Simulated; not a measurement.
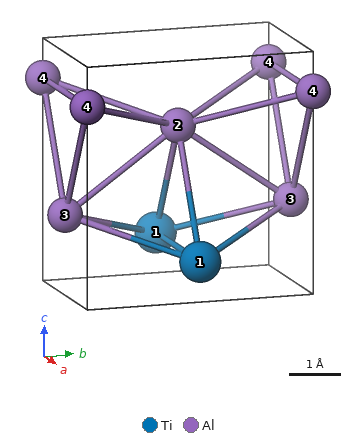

Fig. 1: The structure (ball-and-stick view of the cell of the calculation, seen slightly off an axis; atoms are numbered from 1 in the order of the input). An atom can appear more than once, as a periodic image. Near neighbours in the periodic cell (some may lie outside the picture): Ti has 10 Al at 2.83 to 2.85 Å and 2 Ti at 2.84 Å; Al has 8 Al at 2.81 to 2.86 Å and 4 Ti at 2.83 to 2.85 Å; Al has 10 Al at 2.81 to 2.86 Å and 2 Ti at 2.85 Å.

**Run report: TiAl$_{3}$, single-point calculation**

TiAl$_{3}$ (4 atoms in the cell), computed with DFT PBEsol, scalar-relativistic, plane waves, PAW, no spin polarisation.

The structure derives from a Materials Project entry. Figures and captions count atoms from 1; the log counts them from 0 in places.

**Input file**
```yaml
crystal:
  lattice:
    - [2.839677, 0.0, 0.0]
    - [0.0, 4.681264, 0.0]
    - [0.0, 0.0, 4.900742]
  atoms:
    - { symbol: Ti, position: [0.0, 0.5, 0.165916] }
    - { symbol: Al, position: [0.5, 0.5, 0.667271] }
    - { symbol: Al, position: [0.5, 0.0, 0.330912] }
    - { symbol: Al, position: [0.0, 0.0, 0.8359] }
basis:
  ecutwfc: 420
kpoints:
  mp_grid: { grid: [6, 4, 4] }
hamiltonian:
  xc: pbesol
scf:
  occupations: { method: gaussian, width: 0.1 }
output:
  forces: true
  stress: true
  eigenvalues: true
```

Machine: 2 threads of AMD EPYC (Zen 3), 32 GiB of memory available, shared host.

Launched with:
```bash
dft run input.yaml --threads 2 --pin off --max-ram 5120MiB --backend cpu --events-out ev --progress --plain --runs-dir out
```

**The program's output**
```
Engine: dft, x86_64-unknown-linux-gnu
Pseudopotentials: kind: paw
Pseudopotential: Ti, paw, valence charge 12, recommended cutoff 420 eV (normal), Ti.paw
Pseudopotential: Al, paw, valence charge 3, recommended cutoff 420 eV (normal), Al.paw
Functional definition: PBEsol
  exchange = pbesol_x
  correlation = pbesol_c
Crystal: 4 atoms, lattice volume = 65.147 Å³
Basis set: ecut = 420 eV, 1279 PW (Γ), exchange–correlation on 40×64×72 points (8 copies of the dense FFT grid, shifted against one another)
Bands: 15, of which v1, the nominal top of the filled ones, is band 11 counted from 1 (10 counted from 0)
Symmetry: 4 space group operations
Space group: Pmm2 (ITA 25), of the structure as read, at distance tolerance 4.0e-5 Å
k-points: 36 of 96 (time reversal used)
Non-local potential: Ti, projectors of the file, l = 0: 3, l = 1: 2, l = 2: 3, l = 3: 1
Non-local potential: Al, projectors of the file, l = 0: 2, l = 1: 2, l = 2: 1
PAW form: soft (Blöchl's): semilocal exchange-correlation on the pseudo side does not see the compensation charge
PAW frozen core: Ti, regenerated for the run's functional, and the local potential with it (the file was generated under x = pbe(κ = 0.804, μ = 0.2195149727645171), c = pbe(β = 0.06672455060314922))
PAW frozen core: Al, regenerated for the run's functional, and the local potential with it (the file was generated under x = pbe(κ = 0.804, μ = 0.2195149727645171), c = pbe(β = 0.06672455060314922))
PAW one-centre angular grid: Ti, 590 points (default); XC on 64 Gauss nodes
PAW one-centre angular grid: Al, 110 points (default); XC on 64 Gauss nodes
Initial density: superposition of atomic densities (neutral atoms: chi_scale 0, normalization atom), corrected by the library's trained network
Initial wavefunctions: pseudopotential atomic-orbital guess
Functional: x = pbesol(κ = 0.804, μ = 0.12345679012345678), c = pbesol(β = 0.046)
SCF iter   1: F=—  HF=-4048.540386 eV  |F-HF|=—  |Δ(HF+E_count)|=         —  Δρ=3.79e-3  dr2=1.09e-2  ethr=1.77e-3  ⟨swp⟩=5.9  Hψ=3170  notcnv=0
preconditioner: auto → Kerker (q_TF=auto, 2.259 Å⁻¹)  [metal: Δε(μ)=0.011 eV  Ē_g=5.299 eV  σ=0.100 eV  W_gap=0.06  n_scr=10 (ndim 8)  ℏωp=16.6 eV  f_vac=0.000  D(μ)=3.23/eV (n_scr^D=38)]
SCF iter   2: F=—  HF=-4048.538288 eV  |F-HF|=—  |Δ(HF+E_count)|=   2.10e-3  Δρ=1.94e-3  dr2=3.39e-3  ethr=5.20e-5  ⟨swp⟩=1.0  Hψ=828  notcnv=0
SCF iter   3: F=—  HF=-4048.537460 eV  |F-HF|=—  |Δ(HF+E_count)|=   8.28e-4  Δρ=2.92e-4  dr2=1.03e-4  ethr=1.62e-5  ⟨swp⟩=2.2  Hψ=712  notcnv=0
SCF iter   4: F=—  HF=-4048.537435 eV  |F-HF|=—  |Δ(HF+E_count)|=   2.53e-5  Δρ=3.71e-5  dr2=7.75e-7  ethr=4.89e-7  ⟨swp⟩=2.2  Hψ=733  notcnv=0
SCF iter   5: F=—  HF=-4048.537418 eV  |F-HF|=—  |Δ(HF+E_count)|=   1.71e-5  Δρ=9.78e-6  dr2=6.15e-8  ethr=3.69e-9  ⟨swp⟩=2.1  Hψ=838  notcnv=0
SCF iter   6: F=-4048.537418 eV  HF=-4048.537418 eV  |F-HF|=2.52e-9  |Δ(HF+E_count)|=   1.66e-8  Δρ=3.13e-6  dr2=3.44e-9  ethr=2.93e-10  ⟨swp⟩=2.3  Hψ=2022  notcnv=0
SCF 1 converged in 6 iterations: F = -4048.537418 eV  dr2 = 3.44e-9
  greatest PAW one-centre occupation: 0.999 electrons in one spin orbital (limit 2), on the Ti atom at site 0 (counted from 0), in its partial waves of l = 0
SCF converged after 6 iterations
Free energy (F): -4048.537418 eV
Harris-Foulkes:  -4048.537418 eV  (|F-HF|=2.52e-9)
Internal energy: -4048.521274 eV  (E = F + TS)
E sigma→0 (E₀):  -4048.529346 eV
Entropy (-TS):   -0.016144 eV (-4.036 meV/atom)
Fermi energy:    9.358191 eV
--- Per-component energies (eV) ---
  E_band       = -157.817204
  E_kinetic    = 341.864101
  E_local      = -1292.283904  (includes V_loc(G=0)·N_el)
  E_nonlocal   = 41.255359
  E_hartree    = 571.497383
  E_xc         = -215.416228
  E_vxc        = -209.632441  (∫ρ·V_xc dr)
  E_paw        = -2387.215546  (= ΣΔE_a)
  E_vpaw       = -182.015176  (= ΣTr[D̂ρ^β])
  E_aug_tail   = 0.000108  (compensation charges beyond the density's cutoff)
  E_ewald      = -1108.419348
  E_core_change = 0.196801  (= ΣΔE_core)
  E_smearing   = -0.016144  (= −TS)
  E_closure    = 0.000000  (closes the sum)
  Σ components = -4048.537418   (vs F -4048.537418, Δ=0.00e0)
--- Forces (eV/Å), atoms counted from 1 ---
  atom   1  Ti     0.00000000     0.00000000    -0.05355308
  atom   2  Al     0.00000000     0.00000000    -0.01496480
  atom   3  Al     0.00000000     0.00000000    -0.04264053
  atom   4  Al     0.00000000     0.00000000     0.11113536
  max |Σ_I F_I| component: 2.30e-5 eV/Å
--- Stress (GPa, compression-positive) ---
       -3.793473       0.000000       0.000000
        0.000000      -2.452575       0.000000
        0.000000       0.000000      -1.069549
  P = ⅓ Tr σ = -2.4385 GPa (-24.385 kbar)
--- Band table (eV; the first three rows and the last of 36) ---
  k-point 0: bands = ["-46.9898", "-23.4297", "-23.4099", "-23.0651", "-0.8461", "4.2123", "5.4509", "5.7932", "6.6344", "8.5015", "8.8925", "11.5965", "11.6809", "11.9745", "12.0670"]
  k-point 1: bands = ["-46.9898", "-23.4309", "-23.4099", "-23.0651", "-0.4739", "2.6641", "5.8362", "5.9334", "8.0845", "8.3693", "8.6164", "11.1971", "11.5399", "11.6873", "11.7553"]
  k-point 2: bands = ["-46.9897", "-23.4320", "-23.4098", "-23.0651", "0.2713", "1.2823", "5.8829", "7.0272", "7.1719", "8.2348", "8.9801", "11.4864", "11.5422", "11.6937", "12.5090"]
  k-point 35: bands = ["-46.9353", "-23.5102", "-23.3762", "-23.3588", "5.5016", "5.5556", "5.7731", "6.0205", "6.4916", "6.5380", "8.4888", "9.0652", "10.3081", "11.3426", "11.5997"]
```

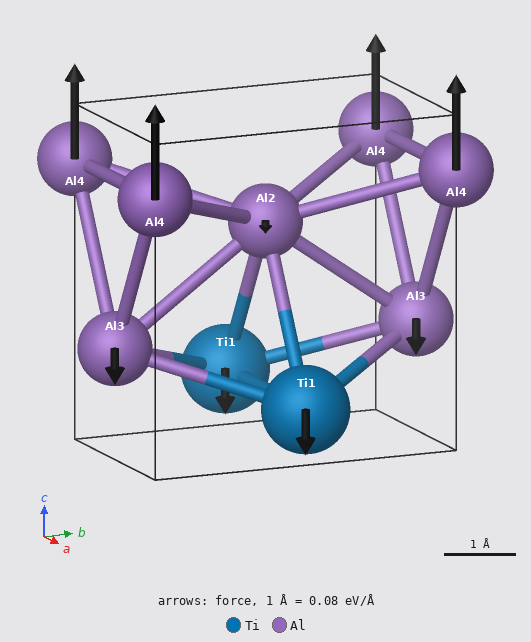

Fig. 2: Forces on the atoms as black arrows (ball-and-stick view of the cell of the calculation, seen slightly off an axis; atoms are numbered from 1 in the order of the input). The largest act on Al4 (0.11 eV/Å); Ti1 (0.05 eV/Å); Al3 (0.04 eV/Å). The geometry is not a stationary point of this energy.

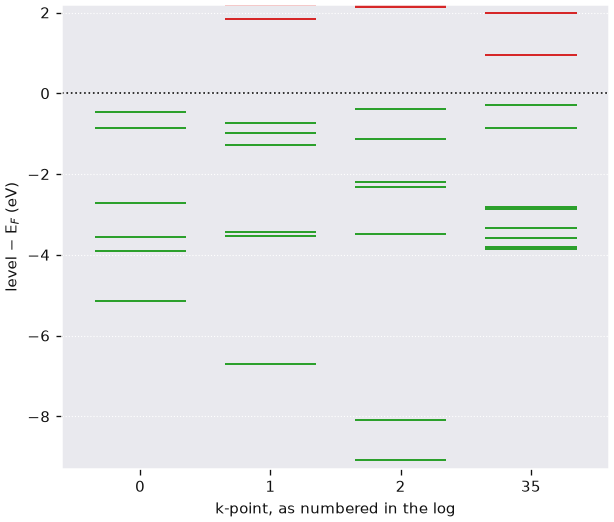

Fig. 3: Kohn–Sham levels near the Fermi level (dotted) at the few k-points that the log prints; levels within 0.02 eV of each other stand side by side. The system is metallic on the full mesh.

**Results in brief**

```json
{"quantity": "outcome", "value": "converged"}
{"quantity": "space group (tolerance 0.01 Å)", "value": "Pmm2 (25)"}
{"quantity": "electrons treated", "value": "21"}
{"quantity": "free energy", "value": "−4048.5374 eV"}
{"quantity": "Fermi energy", "value": "9.358 eV"}
{"quantity": "gap on the k-point mesh", "value": "none (metallic)"}
{"quantity": "pressure", "value": "−2.44 GPa"}
{"quantity": "largest force (length of the vector)", "value": "0.111 eV/Å"}
{"quantity": "wall time", "value": "1.2 s (CPU time 2.2 s)"}
{"quantity": "peak memory", "value": "0.37 GiB"}
```
